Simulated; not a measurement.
## Single-point calculation, with input and output: Mo$_{9}$S$_{16}$ (charge −1) (part 1 of 2)

System: Mo$_{9}$S$_{16}$ (defect cell, 25 atoms in the cell, total charge −1).
Method: DFT, PBE, dispersion d3bj, plane waves, PAW, spin-polarised.

The structure derives from a Materials Project entry. Figures and captions count atoms from 1; the log counts them from 0 in places.

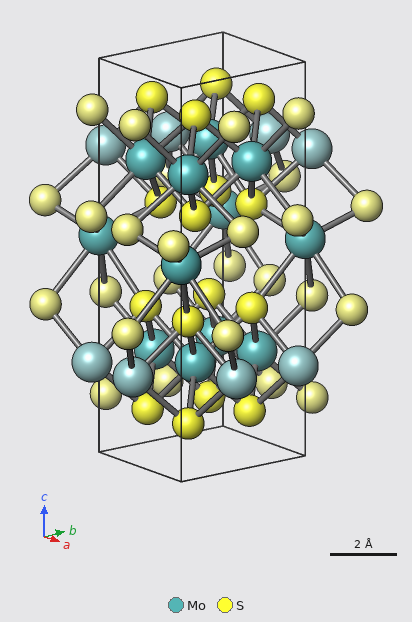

Fig. 1: The structure (ball-and-stick view of the cell of the calculation, seen slightly off an axis; neighbours outside the cell are drawn fainter). An atom can appear more than once, as a periodic image. Near neighbours in the periodic cell (some may lie outside the picture): Mo has 6 S at 2.22 to 2.68 Å; S has 4 Mo at 2.22 to 2.68 Å; S has 3 Mo at 2.35 to 2.43 Å.

## Results in brief

- outcome: converged
- electrons treated: 223
- free energy: −59051.8684 eV
- Fermi energy: 13.152 eV
- gap on the k-point mesh: 0.02 eV
- net moment of the cell: 1.00 μB
- integrated absolute moment: 1.13 μB
- largest force (length of the vector): 0.345 eV/Å
- hardware: 4 threads of Arm Neoverse V2, 24 GiB of memory available, shared host
- wall time: 68 s (CPU time 4.5 min)
- peak memory: 1.6 GiB

## Notes

Settings chosen away from the usual ones: scf.eigensolver.kind set to davidson; total_charge set to -1; kpoints.mp_grid.shift set to [0.5, 0.5, 0.5] (from [0.0, 0.0, 0.5]). The program warns: the k-point mesh lowers the symmetry that the run can use. The cell is charged and computed with a neutralising background, so its energy and pressure depend on the cell and aren't those of a real crystal.

## The input
```yaml
crystal:
  lattice:
    - [3.1492851962, -5.4547219672, 0.0]
    - [-6.2985703922, -1.0e-10, 0.0]
    - [0.0, 0.0, -12.0938541965]
  atoms:
    - { symbol: Mo, position: [0.3240444749, 0.1620222374, 0.7564755493] }
    - { symbol: Mo, position: [0.8379777626, 0.1620222374, 0.7564755493] }
    - { symbol: Mo, position: [0.3333333333, 0.6666666667, 0.7751753432] }
    - { symbol: Mo, position: [0.8379777626, 0.6759555251, 0.7564755493] }
    - { symbol: Mo, position: [0.1673740383, 0.3347480767, 0.2517697669] }
    - { symbol: Mo, position: [0.6666666667, 0.3333333333, 0.2557910877] }
    - { symbol: Mo, position: [0.1673740383, 0.8326259617, 0.2517697669] }
    - { symbol: Mo, position: [0.6652519233, 0.8326259617, 0.2517697669] }
    - { symbol: S, position: [0.1866222185, 0.373244437, 0.6237676714] }
    - { symbol: S, position: [0.6666666667, 0.3333333333, 0.628122619] }
    - { symbol: S, position: [0.1866222185, 0.8133777815, 0.6237676714] }
    - { symbol: S, position: [0.626755563, 0.8133777815, 0.6237676714] }
    - { symbol: S, position: [0.33714047, 0.168570235, 0.1241713047] }
    - { symbol: S, position: [0.831429765, 0.168570235, 0.1241713047] }
    - { symbol: S, position: [0.3333333333, 0.6666666667, 0.1213558101] }
    - { symbol: S, position: [0.831429765, 0.66285953, 0.1241713047] }
    - { symbol: S, position: [0.160463917, 0.3209278339, 0.8916381867] }
    - { symbol: S, position: [0.6666666667, 0.3333333333, 0.8821546899] }
    - { symbol: S, position: [0.160463917, 0.839536083, 0.8916381867] }
    - { symbol: S, position: [0.6790721661, 0.839536083, 0.8916381867] }
    - { symbol: S, position: [0.3234263457, 0.1617131729, 0.3843865146] }
    - { symbol: S, position: [0.8382868271, 0.1617131729, 0.3843865146] }
    - { symbol: S, position: [0.3333333333, 0.6666666667, 0.3818389711] }
    - { symbol: S, position: [0.8382868271, 0.6765736543, 0.3843865146] }
    - { symbol: Mo, position: [0.0, 0.0, 0.5512421907], spin: 2.0 }
  host:
    lattice:
      - [3.1492851961, 0.0, 0.0]
      - [-1.5746425981, 2.7273609836, 0.0]
      - [0.0, 0.0, 12.0938541965]
    atoms:
      - { symbol: Mo, position: [0.6666666667, 0.3333333333, 0.249781532] }
      - { symbol: Mo, position: [0.3333333333, 0.6666666667, 0.750218468] }
      - { symbol: S, position: [0.3333333333, 0.6666666667, 0.3792570582] }
      - { symbol: S, position: [0.6666666667, 0.3333333333, 0.8796933298] }
      - { symbol: S, position: [0.3333333333, 0.6666666667, 0.1203066702] }
      - { symbol: S, position: [0.6666666667, 0.3333333333, 0.6207429418] }
basis:
  ecutwfc: 420
  xc_grid: 2
kpoints:
  mp_grid: { grid: [3, 3, 2], shift: [0.5, 0.5, 0.5] }
hamiltonian:
  xc: pbe
  dispersion: d3bj
scf:
  occupations: { method: gaussian, width: 0.01 }
  eigensolver: { kind: davidson }
output:
  forces: true
  eigenvalues: true
magnetization:
  spin_polarized: true
total_charge: -1
```

Command:
```bash
dft run input.yaml --threads 4 --pin off --max-ram 10240MiB --backend cpu --events-out ev --progress --plain --runs-dir out
```

## What the program printed
```
Warning: crystal.symmetry: narrowed to the stabiliser of the k-point mesh — unitary ops 6 → 2; excluded 4 operations that carry a point of the 3×3×2 mesh (shift [0.5, 0.5, 0.5]) off the mesh (the run samples exactly the mesh kpoints.mp_grid names, as under crystal.symmetry.detect: false, and its converged state has the mesh's symmetry, not the crystal's; ε∞, the Born charges and the force constants of a linear response (`dielectric:` by the response, `phonons.method: dfpt`) are averaged over those of the crystal's operations that the state keeps within a tolerance, where `mesh_tensors`, `unaveraged_element` or `gamma_mean_max_change_ev_ang2` stands beside them; a row that `dielectric.field_direction` solves alone is averaged likewise, with nothing beside; a Γ-centred mesh of equal divisions is mapped onto itself by every operation and keeps the whole group, as does a half-shifted one under kpoints.further_shifts: images)
Engine: dft, aarch64-unknown-linux-gnu
Pseudopotentials: kind: paw
Pseudopotential: Mo, paw, valence charge 14, recommended cutoff 420 eV (normal), Mo.paw
Pseudopotential: S, paw, valence charge 6, recommended cutoff 420 eV (normal), S.paw
Functional definition: PBE
  parameter kappa = 0.804
  parameter beta = 0.06672455060314922
  exchange = pbe_x(kappa = kappa, mu = beta*pi^2/3)
  correlation = pbe_c(beta = beta)
Crystal: 25 atoms, lattice volume = 415.508 Å³
Basis set: ecut = 420 eV, 8153 PW (Γ), exchange–correlation on 90×90×162 points (8 copies of the dense FFT grid, shifted against one another)
Bands: 138, of which v1, the nominal top of the filled ones, is band 112 counted from 1 (111 counted from 0)
Symmetry: 2 space group operations
k-points: 6 of 18 (time reversal used)
Non-local potential: Mo, projectors of the file, l = 0: 3, l = 1: 2, l = 2: 2, l = 3: 1
Non-local potential: S, projectors of the file, l = 0: 2, l = 1: 2, l = 2: 2
PAW form: soft (Blöchl's): semilocal exchange-correlation on the pseudo side does not see the compensation charge
PAW one-centre angular grid: Mo, 590 points (default); XC on 64 Gauss nodes
PAW one-centre angular grid: S, 110 points (default); XC on 64 Gauss nodes
Initial density: superposition of atomic densities (chi_scale 0.1, normalization cell)
Starting moments: Σ|m| = 2 μB on 1 of 25 sites
Initial wavefunctions: pseudopotential atomic-orbital guess
Functional: x = pbe(κ = 0.804, μ = 0.2195149727645171), c = pbe(β = 0.06672455060314922)
iter 1 solved again at ethr=2.97e-2 eV; its pass at ethr=1.00e-1 eV (dr2=6.63e1 eV) is discarded
SCF iter   1: F=—  HF=-59066.444658 eV  |F-HF|=—  |Δ(HF+E_count)|=         —  Δρ=4.99e-2 (↑4.99e-2 ↓4.81e-2)  dr2=6.62e1  dr2_m=2.81e-1  M=1.000 μB ∫|m|=1.180 μB  β_m=0.30  ethr=2.97e-2  ⟨swp⟩=2.0  Hψ=8106  notcnv=0
Mixer restart at iter 1: flushing history
preconditioner: auto → Kerker (q_TF=auto, 2.459 Å⁻¹)  [metal: Δε(μ)=0.006 eV  Ē_g=8.721 eV  σ=0.010 eV  W_gap=0.32  n_scr=110 (ndim 8)  ℏωp=22.4 eV  f_vac=0.000  D(μ)=11.50/eV (n_scr^D=68)]
spin=Collinear: Kerker preconditioning applied to the charge; magnetization (m = ρ↑ − ρ↓) channel mixes plain (no charge-response kernel on spin).
SCF iter   2: F=—  HF=-59055.502636 eV  |F-HF|=—  |Δ(HF+E_count)|=    1.09e1  Δρ=2.87e-2 (↑2.87e-2 ↓2.71e-2)  dr2=1.85e1  dr2_m=1.57e-1  M=1.000 μB ∫|m|=1.159 μB  β_m=0.46  ethr=2.97e-2  ⟨swp⟩=2.0  Hψ=3312  notcnv=0
preconditioner: auto → Resta (q_TF=auto, 2.459 Å⁻¹)  ε∞=8.4  [insulator: Δε(μ)=0.046 eV  Ē_g=8.216 eV  σ=0.010 eV  W_gap=0.61  n_scr=110 (ndim 8)  ℏωp=22.4 eV  f_vac=0.000  D(μ)=17.03/eV (n_scr^D=136)  ε∞_Penn≈8.4]
spin=Collinear: Resta preconditioning applied to the charge; magnetization (m = ρ↑ − ρ↓) channel mixes plain (no charge-response kernel on spin).
SCF iter   3: F=—  HF=-59051.875859 eV  |F-HF|=—  |Δ(HF+E_count)|=    3.63e0  Δρ=9.89e-3 (↑9.89e-3 ↓8.80e-3)  dr2=2.15e0  dr2_m=5.75e-2  M=0.797 μB ∫|m|=0.914 μB  β_m=0.73  ethr=8.30e-3  ⟨swp⟩=5.4  Hψ=4364  notcnv=0  defer=1
SCF iter   4: F=—  HF=-59052.053775 eV  |F-HF|=—  |Δ(HF+E_count)|=   1.78e-1  Δρ=8.28e-3 (↑8.28e-3 ↓7.95e-3)  dr2=4.82e0  dr2_m=5.45e-3  M=0.994 μB ∫|m|=1.072 μB  β_m=0.58  ethr=9.65e-4  ⟨swp⟩=7.1  Hψ=4550  notcnv=0
SCF iter   5: F=—  HF=-59051.814326 eV  |F-HF|=—  |Δ(HF+E_count)|=   2.39e-1  Δρ=4.51e-3 (↑4.51e-3 ↓4.50e-3)  dr2=7.12e-1  dr2_m=2.75e-3  M=0.997 μB ∫|m|=1.074 μB  β_m=0.64  ethr=9.65e-4  ⟨swp⟩=6.5  Hψ=3772  notcnv=0
SCF iter   6: F=—  HF=-59051.825598 eV  |F-HF|=—  |Δ(HF+E_count)|=   1.13e-2  Δρ=2.02e-3 (↑2.02e-3 ↓1.48e-3)  dr2=1.43e-1  dr2_m=1.30e-3  M=1.000 μB ∫|m|=1.090 μB  β_m=0.73  ethr=3.19e-4  ⟨swp⟩=5.8  Hψ=3982  notcnv=0
SCF iter   7: F=—  HF=-59051.886620 eV  |F-HF|=—  |Δ(HF+E_count)|=   6.10e-2  Δρ=2.10e-3 (↑2.10e-3 ↓2.09e-3)  dr2=1.88e-1  dr2_m=1.37e-4  M=1.000 μB ∫|m|=1.109 μB  β_m=0.63  ethr=6.40e-5  ⟨swp⟩=6.9  Hψ=4812  notcnv=0  defer=3
SCF iter   8: F=—  HF=-59051.867878 eV  |F-HF|=—  |Δ(HF+E_count)|=   1.87e-2  Δρ=6.94e-4 (↑6.57e-4 ↓6.94e-4)  dr2=1.55e-2  dr2_m=8.72e-5  M=1.000 μB ∫|m|=1.125 μB  β_m=0.69  ethr=6.40e-5  ⟨swp⟩=5.6  Hψ=3813  notcnv=0  defer=1
SCF iter   9: F=—  HF=-59051.867469 eV  |F-HF|=—  |Δ(HF+E_count)|=   4.09e-4  Δρ=7.68e-4 (↑7.68e-4 ↓6.63e-4)  dr2=1.99e-2  dr2_m=6.70e-5  M=1.000 μB ∫|m|=1.130 μB  β_m=0.54  ethr=6.96e-6  ⟨swp⟩=6.8  Hψ=4646  notcnv=0  defer=1
SCF iter  10: F=—  HF=-59051.866565 eV  |F-HF|=—  |Δ(HF+E_count)|=   9.03e-4  Δρ=2.94e-4 (↑2.94e-4 ↓2.64e-4)  dr2=2.74e-3  dr2_m=1.26e-5  M=1.000 μB ∫|m|=1.129 μB  β_m=0.76  ethr=6.96e-6  ⟨swp⟩=2.8  Hψ=3172  notcnv=0  defer=4
SCF iter  11: F=—  HF=-59051.868054 eV  |F-HF|=—  |Δ(HF+E_count)|=   1.49e-3  Δρ=8.95e-5 (↑8.22e-5 ↓8.95e-5)  dr2=5.19e-4  dr2_m=1.74e-6  M=1.000 μB ∫|m|=1.127 μB  β_m=0.87  ethr=1.23e-6  ⟨swp⟩=6.1  Hψ=3762  notcnv=0  defer=6
SCF iter  12: F=—  HF=-59051.868324 eV  |F-HF|=—  |Δ(HF+E_count)|=   2.70e-4  Δρ=5.62e-5 (↑5.62e-5 ↓5.16e-5)  dr2=1.49e-4  dr2_m=6.53e-7  M=1.000 μB ∫|m|=1.125 μB  β_m=0.88  ethr=2.33e-7  ⟨swp⟩=5.3  Hψ=4106  notcnv=0  defer=2
SCF iter  13: F=—  HF=-59051.868382 eV  |F-HF|=—  |Δ(HF+E_count)|=   5.74e-5  Δρ=6.36e-5 (↑6.05e-5 ↓6.36e-5)  dr2=1.70e-4  dr2_m=1.64e-7  M=1.000 μB ∫|m|=1.126 μB  β_m=0.64  ethr=6.66e-8  ⟨swp⟩=4.0  Hψ=3396  notcnv=0
iter 14 solved again at ethr=5.18e-9 eV; its pass at ethr=6.66e-8 eV (dr2=1.15e-5 eV) is discarded
SCF iter  14: F=—  HF=-59051.868372 eV  |F-HF|=—  |Δ(HF+E_count)|=   9.37e-6  Δρ=1.75e-5 (↑1.75e-5 ↓1.49e-5)  dr2=1.15e-5  dr2_m=6.56e-8  M=1.000 μB ∫|m|=1.126 μB  β_m=0.63  ethr=5.18e-9  ⟨swp⟩=3.4  Hψ=6139  notcnv=0
SCF iter  15: F=—  HF=-59051.868389 eV  |F-HF|=—  |Δ(HF+E_count)|=   1.67e-5  Δρ=1.59e-5 (↑1.47e-5 ↓1.59e-5)  dr2=9.71e-6  dr2_m=2.12e-8  M=1.000 μB ∫|m|=1.126 μB  β_m=0.51  ethr=5.16e-9  ⟨swp⟩=4.0  Hψ=3587  notcnv=0
SCF iter  16: F=—  HF=-59051.868389 eV  |F-HF|=—  |Δ(HF+E_count)|=   5.54e-7  Δρ=4.22e-6 (↑4.22e-6 ↓3.57e-6)  dr2=7.62e-7  dr2_m=7.98e-9  M=1.000 μB ∫|m|=1.126 μB  β_m=0.52  ethr=4.35e-9  ⟨swp⟩=4.0  Hψ=3060  notcnv=0
SCF iter  17: F=—  HF=-59051.868390 eV  |F-HF|=—  |Δ(HF+E_count)|=   4.92e-7  Δρ=2.40e-6 (↑2.40e-6 ↓2.40e-6)  dr2=2.07e-7  dr2_m=3.20e-9  M=1.000 μB ∫|m|=1.126 μB  β_m=0.48  ethr=3.42e-10  ⟨swp⟩=4.8  Hψ=3705  notcnv=0
SCF iter  18: F=—  HF=-59051.868390 eV  |F-HF|=—  |Δ(HF+E_count)|=   4.39e-8  Δρ=1.34e-6 (↑1.16e-6 ↓1.34e-6)  dr2=1.89e-8  dr2_m=1.66e-9  M=1.000 μB ∫|m|=1.126 μB  β_m=0.72  ethr=9.26e-11  ⟨swp⟩=4.0  Hψ=3067  notcnv=0
SCF iter  19: F=—  HF=-59051.868390 eV  |F-HF|=—  |Δ(HF+E_count)|=   2.72e-8  Δρ=1.07e-6 (↑1.07e-6 ↓8.90e-7)  dr2=3.92e-8  dr2_m=3.28e-10  M=1.000 μB ∫|m|=1.127 μB  β_m=0.72  ethr=8.50e-12  ⟨swp⟩=5.0  Hψ=3941  notcnv=0
SCF iter  20: F=-59051.868390 eV  HF=-59051.868390 eV  |F-HF|=9.12e-9  |Δ(HF+E_count)|=   1.30e-9  Δρ=4.79e-7 (↑4.73e-7 ↓4.79e-7)  dr2=1.03e-8  dr2_m=1.46e-10  M=1.000 μB ∫|m|=1.127 μB  ethr=8.50e-12  ⟨swp⟩=3.8  Hψ=3097  notcnv=0
SCF 1 converged in 20 iterations: F = -59051.868390 eV  dr2 = 1.03e-8
  Residual-converged pass: ⟨swp⟩=2.0  Hψ=1813  notcnv=0  max |occ|·‖R‖ = 6.5e-6 eV (tolerance 6.7e-6 eV)  dr2=1.04e-8  dr2_m=1.45e-10  dr2_onsite=1.39e-10  max |Δocc| = 1.2e-11
  greatest PAW one-centre occupation: 0.998 electrons in one spin orbital (limit 2), on the Mo atom at site 24 (counted from 0), in its partial waves of l = 0
```

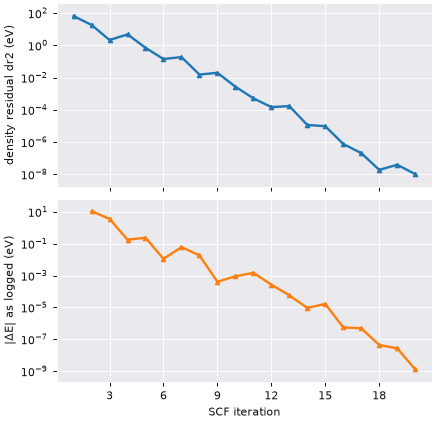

Fig. 2: Convergence of the self-consistent field: density residual dr2 and size of the energy change against the SCF iteration. The residual falls unevenly and jumps up by a factor of two or more 2 times on the way down.

```
SCF converged after 20 iterations
Magnetization: 1.0000 μB (112.0000 up, 111.0000 down)
Absolute magnetization: 1.1311 μB (∫|ρ↑−ρ↓|, with the PAW one-centre terms)
Spin contamination: 0.0472 ħ² per cell (⟨S²⟩ above its minimum at these occupations)
Per-site moments (μB) at R_I (Å): [(0.01462499223095567, 0.9905662543792001), (0.000989562638659378, 0.9905662543791999), (0.08602113816758011, 0.970951971958788), (0.014624992230955697, 0.9905662543792001), (0.005249301521345793, 0.9882327823542763), (0.04281448422747258, 0.9904045873545522), (0.00701701993170693, 0.988232782354276), (0.005249301521345733, 0.988232782354276), (0.02439287707658151, 0.914448122890922), (0.0046487655535734276, 1.0021626444482776), (0.01805658164717919, 0.914448122890922), (0.02439287707658157, 0.914448122890922), (0.0006442462508852135, 0.988232782354276), (0.0011063440035607762, 0.988232782354276), (-0.0014931425732584878, 0.9904793214825455), (0.0006442462508851701, 0.9882327823542763), (0.003807728340139297, 0.9709519719587882), (0.013774564324214623, 0.9936930224943802), (0.002592068314222471, 0.970951971958788), (0.003807728340139298, 0.970951971958788), (0.00039806707571185643, 0.9932171772316599), (0.003225363600175506, 0.9932171772316599), (0.0036720244600429754, 0.9893504702507452), (0.000398067075711751, 0.9932171772316599), (0.362946461076955, 0.914448122890922)]
Free energy (F): -59051.868390 eV
Harris-Foulkes:  -59051.868390 eV  (|F-HF|=9.12e-9)
Internal energy: -59051.867954 eV  (E = F + TS)
E sigma→0 (E₀):  -59051.868172 eV
Entropy (-TS):   -0.000436 eV (-0.017 meV/atom)
Fermi energy:    13.151683 eV
--- Per-component energies (eV) ---
  E_band       = -1088.057072
  E_kinetic    = 5741.590632
  E_local      = -15414.961306  (includes V_loc(G=0)·N_el)
  E_nonlocal   = 1747.451798
  E_hartree    = 5856.032685
  E_xc         = -3231.890804
  E_vxc        = -3496.476721  (∫ρ·V_xc dr)
  E_paw        = -38419.281188  (= ΣΔE_a)
  E_vpaw       = -1377.729431  (= ΣTr[D̂ρ^β])
  E_aug_tail   = 0.000396  (compensation charges beyond the density's cutoff)
  E_ewald      = -15319.182852
  E_disp       = -11.627313  (pairwise vdW)
  E_smearing   = -0.000436  (= −TS)
  E_closure    = 0.000000  (closes the sum)
  E_deformation_potential = -18.663898  (in the stress; not in F)
  Σ components = -59051.868390   (vs F -59051.868390, Δ=0.00e0)
```
